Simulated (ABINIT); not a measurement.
# Quasiparticle gap of AgCl (Fm-3m) in ABINIT, part 3 of 3

Aim: the G0W0 gap of AgCl (Fm-3m) on PBE, step by step.

ABINIT 10.8.3; PBE and many-body steps on it, plane waves. Known limits of the many-body steps: not at the basis limit; d shell near the gap, gap tends to lie low; no spin-orbit coupling; coarse k mesh.

So far. Step 4 (Empty states on the mesh, 4×4×4 mesh, 90 bands): On this mesh the gap is 0.913 eV. Step 5 (Screening, 4×4×4 mesh, 82 bands, screening to 136.1 eV): Local fields lower ε∞ by 8 %. On a Γ-centred mesh this coarse the value itself is usually too large, while a short band sum pulls it down.

### 6. Self-energy, 4×4×4 mesh, 82 bands, screening to 136.1 eV

The self-energy is evaluated for the states that the input lists, and the levels follow from it, in one-shot runs by the linearised quasiparticle equation.

This step: G0W0 on PBE, plane waves, norm-conserving pseudopotentials.

File run.abi:

```
acell 3*1.0 Angstrom
rprim 
  0.000000000000 2.772662996800 2.772662996800
  2.772662996800 0.000000000000 2.772662996800
  2.772662996800 2.772662996800 0.000000000000
ntypat 2
znucl 47 17
natom 2
typat 1 2
xred 
  0.000000000000 0.000000000000 0.000000000000
  0.500000000000 0.500000000000 0.500000000000
pp_dirpath "pseudos"
pseudos "Ag.upf, Cl.upf"
ecut 37
ngkpt 4 4 4
nshiftk 1
shiftk 0 0 0
kptopt 1
chksymbreak 0
istwfk *1
occopt 1
irdwfk 1
optdriver 4
nband 82
gwcalctyp 0
ecutsigx 37
symsigma 1
nkptgw 2
kptgw 
  0.5000000000 0.0000000000 0.0000000000
  0.0000000000 0.0000000000 0.0000000000
bdgw 
  12 15
  11 17
ecuteps 5
irdscr 1
ppmodel 1
indata_prefix "in"
outdata_prefix "out"
tmpdata_prefix "tmp"
```

Started as:

```
$ OMP_NUM_THREADS=1 mpirun -n 4 abinit run.abi > log
```

Numbers of over 12 decimals in the logs are rounded to 6 here.

The program printed:

```text
.Version 10.8.3 of ABINIT. v10.8.2 released Aug 2026.

 Symmetries : space group Fm -3 m (#225); Bravais cF (face-center cubic)
[... echo of the input left out ...]
== DATASET  1 ==================================================================
-   mpi_nproc: 4, omp_nthreads: 1 (-1 if OMP is not activated)

--- !DatasetInfo
iteration_state: {dtset: 1, }
dimensions: {natom: 2, nkpt: 8, mband: 82, nsppol: 1, nspinor: 1, nspden: 1, mpw: 3119, }
cutoff_energies: {ecut:  37.0, pawecutdg:  -1.0, }
electrons: {nelect:   2.60000000E+01, charge:   0.00000000E+00, occopt:   1.00000000E+00, tsmear:   1.00000000E-02, }

 SIGMA: Calculation of the GW corrections

 Based on a program developped by R.W. Godby, V. Olevano, G. Onida, and L. Reining.
 Incorporated in ABINIT by V. Olevano, G.-M. Rignanese, and M. Torrent.
.Using double precision arithmetic ; gwpc =  8

[... cell and pseudopotentials left out ...]
--------------------------------------------------------------------------------

 ==== K-mesh for the wavefunctions ====
 Number of points in the irreducible wedge :     8
[... list of points left out ...]
 Together with 48 symmetry operations and time-reversal symmetry
 yields    64 points in the full Brillouin Zone.

 ==== Q-mesh for screening function ====
 Number of points in the irreducible wedge :     8
[... list of points left out ...]
 Together with 48 symmetry operations and time-reversal symmetry
 yields    64 points in the full Brillouin Zone.

 vcoul_init : cutoff-mode = AUXILIARY_FUNCTION
 q-points for optical limit:   1
     1)      0.000010    0.000020    0.000030
 setmesh: FFT mesh size selected  =    45x   45x   45
          total number of points  =        91125

 Number of electrons calculated from density =   26.0000; Expected =   26.0000
 average of density, n =  0.090376
 r_s =    1.3824
 omega_plasma =   28.9990 [eV]

 === KS Band Gaps ===
  >>>> For spin  1
   Minimum direct gap =   3.2296 [eV], located at k-point      :   0.0000  0.0000  0.0000
   Fundamental gap    =   0.9128 [eV], Top of valence bands at :   0.5000  0.0000  0.0000
                                       Bottom of conduction at :   0.0000  0.0000  0.0000
 SIGMA fundamental parameters:
 PLASMON POLE MODEL  1
 number of plane-waves for SigmaX                 3119
 number of plane-waves for SigmaC and W            169
 number of plane-waves for wavefunctions          3119
 number of bands                                    82
 number of independent spin polarizations            1
 number of spinorial components                      1
 number of k-points in IBZ                           8
 number of q-points in IBZ                           8
 number of symmetry operations                      48
 number of k-points in BZ                           64
 number of q-points in BZ                           64
 number of frequencies for dSigma/dE                 9
 frequency step for dSigma/dE [eV]                0.25
 number of omega for Sigma on real axis              0
 max omega for Sigma on real axis  [eV]           0.00
 zcut for avoiding poles [eV]                     0.10

 EPSILON^-1 parameters (SCR file):
 dimension of the eps^-1 matrix on file            169
 dimension of the eps^-1 matrix used               169
 number of plane-waves for wavefunctions          3119
 number of bands                                    82
 number of q-points in IBZ                           8
 number of frequencies                               2
 number of real frequencies                          1
 number of imag frequencies                          1

 matrix elements of self-energy operator (all in [eV])

 Perturbative Calculation

--- !SelfEnergy_ee
iteration_state: {dtset: 1, }
kpoint     : [   0.500,    0.000,    0.000, ]
spin       : 1
KS_gap     :    4.239
QP_gap     :    5.277
Delta_QP_KS:    1.038
data: !SigmaeeData |
     Band     E0 <VxcDFT>   SigX SigC(E0)      Z dSigC/dE  Sig(E)    E-E0       E
       12   4.678 -21.528 -26.456   3.970   0.799  -0.252 -22.293  -0.765   3.913
       13   4.678 -21.528 -26.456   3.970   0.799  -0.252 -22.293  -0.765   3.913
       14   8.917  -9.095  -4.868  -3.901   0.837  -0.194  -8.821   0.273   9.191
       15  11.220 -13.713  -7.715  -4.869   0.805  -0.243 -12.804   0.909  12.129

--- !SelfEnergy_ee
iteration_state: {dtset: 1, }
kpoint     : [   0.000,    0.000,    0.000, ]
spin       : 1
KS_gap     :    3.230
QP_gap     :    4.626
Delta_QP_KS:    1.396
data: !SigmaeeData |
     Band     E0 <VxcDFT>   SigX SigC(E0)      Z dSigC/dE  Sig(E)    E-E0       E
       11   2.361 -14.534 -18.755   2.979   0.792  -0.263 -15.518  -0.984   1.378
       12   2.361 -14.534 -18.755   2.979   0.792  -0.263 -15.518  -0.984   1.378
       13   2.361 -14.534 -18.755   2.979   0.792  -0.263 -15.518  -0.984   1.378
       14   5.591 -10.854  -6.572  -3.786   0.831  -0.204 -10.442   0.412   6.003
       15  15.379 -12.290  -6.936  -4.316   0.822  -0.217 -11.437   0.853  16.232
       16  15.379 -12.290  -6.936  -4.316   0.822  -0.217 -11.437   0.853  16.232
       17  15.379 -12.290  -6.936  -4.316   0.822  -0.217 -11.437   0.853  16.232

== END DATASET(S) ==============================================================
================================================================================

 -outvars: echo values of variables after computation  --------
           etotal      0.0000000000E+00
            nband          82
             nkpt           8
          spgroup         225
 [... the other variables as echoed above ...]

 Calculation completed.
```

The job ended after 5.4 s (4 MPI ranks of Arm Neoverse V2, shared host; peak memory 0.73 GiB; 21 s of CPU time).

Numbers from this step:

* G0W0 gap on the points computed: 2.090 eV
* starting gap on the mesh: 0.9128 eV
* k of the valence top: 0.5, 0, 0
* k of the conduction bottom: 0, 0, 0
* Z at the valence top: 0.799
* Z at the conduction bottom: 0.831
* least direct G0W0 gap on the computed points: 4.625 eV

The gap on the mesh goes from 0.91 eV to 2.09 eV, a correction of +1.18 eV.

Limits: finite bands, cutoff and mesh; d shell near the gap, gap tends to lie low; no spin-orbit coupling; coarse k mesh. v1 is the top filled band, c1 the lowest empty one. Levels before and after the correction, in eV, zero at the valence-band top of each column:

|  | conduction bottom | valence top |
| --- | --- | --- |
| Kohn-Sham | 0.91 | 0.00 |
| G0W0 | 2.09 | 0.00 |

|  | level | energy (eV) |
| --- | --- | --- |
| Kohn-Sham | (0.5 0 0) v2-v1 | 0.000 |
| Kohn-Sham | (0.5 0 0) c1 | 4.239 |
| Kohn-Sham | (0.5 0 0) c2 | 6.542 |
| Kohn-Sham | Γ v3-v1 | -2.317 |
| Kohn-Sham | Γ c1 | 0.913 |
| Kohn-Sham | Γ c2-c4 | 10.700 |
| G0W0 | (0.5 0 0) v2-v1 | 0.000 |
| G0W0 | (0.5 0 0) c1 | 5.278 |
| G0W0 | (0.5 0 0) c2 | 8.216 |
| G0W0 | Γ v3-v1 | -2.535 |
| G0W0 | Γ c1 | 2.090 |
| G0W0 | Γ c2-c4 | 12.319 |

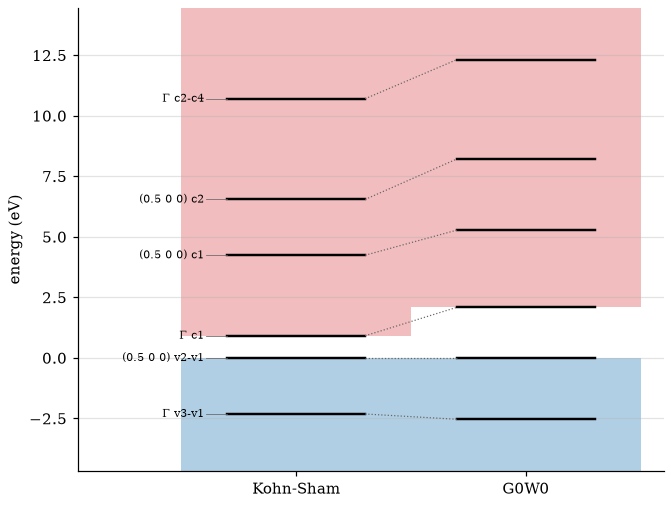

Levels before and after the correction. Shaded: valence and conduction bands.

### 7. Where the time went

Times are wall times on 4 MPI ranks of Arm Neoverse V2, shared host, good to a factor of about two.

| step | time | share | memory (GiB) |
| --- | --- | --- | --- |
| ground state | 10 s | 12 % | 0.32 |
| bands along the symmetry lines | 14 s | 17 % | 0.3 |
| empty states on the mesh | 41 s | 48 % | 2.3 |
| screening | 15 s | 17 % | 0.67 |
| self-energy | 5.4 s | 6 % | 0.73 |

### 8. Results

```json
{
 "PBE gap": "0.91 eV, indirect",
 "G0W0 gap on the mesh": "2.09 eV",
 "GW settings": "4×4×4 mesh, 82 bands, screening to 136.1 eV, Godby-Needs plasmon pole",
 "known limits": "not at the basis limit; d shell near the gap, gap tends to lie low; no spin-orbit coupling; coarse k mesh"
}
```

What this shows: G0W0 moves the gap on the mesh from 0.91 eV to 2.09 eV (+1.18 eV), with Z of 0.80 and 0.83 at the edges. Local fields lower the RPA ε∞ on this mesh from 5.73 to 5.28; a Γ-centred mesh this coarse tends to raise both, most where the direct gap is narrow, while a short band sum lowers them. Only 2 of the mesh's irreducible points were corrected, so a valley elsewhere could overtake. The dearest step here is «empty states on the mesh». Bands and cutoff are finite, so the gap is not at the basis limit. The miss can reach some tenths of an eV and take either sign; the mesh is an error of its own. In the G0W0 run levels were corrected at 2 k points alone, so a gap called «on the mesh» is the least over those, and an edge elsewhere would be missed. The 4×4×4 mesh is coarse for this cell, which bears on the long-range parts of exchange and screening. A d shell, filled or nearly so, lies near the gap. One-shot GW converges very slowly in bands there, not always from below, and on a semilocal start the gap tends to come out low; starts rich in exact exchange can overshoot instead. The many-body steps are scalar-relativistic: spin-orbit coupling is not in them.

[Paths, hosts, dates, memory and timing lines, banners, echoed tables and standing remarks are left out of the program output.]

[Logs are printed without paths, hosts, clocks, repeated set-up lines and the standing remarks that a program may print on its own settings, such as how far it seeks lower states.]

[Runs of the session that timed out or met a known fault of the program may be left out.]

[Hosts, paths, dates, database ids (printed as entryN), source tags and the programs' standing remarks are cut or masked in the printed files.]

[G0W0 gaps are taken among the corrected bands and points alone; a level outside them can change the order at an edge.]

[Where the unnamed code stands beside ABINIT at settings called matched, ABINIT's density can come from a denser mesh and the files from another edition; pairs whose starting gaps differed by over 0.03 eV were left out, so agreement reads better than it is.]
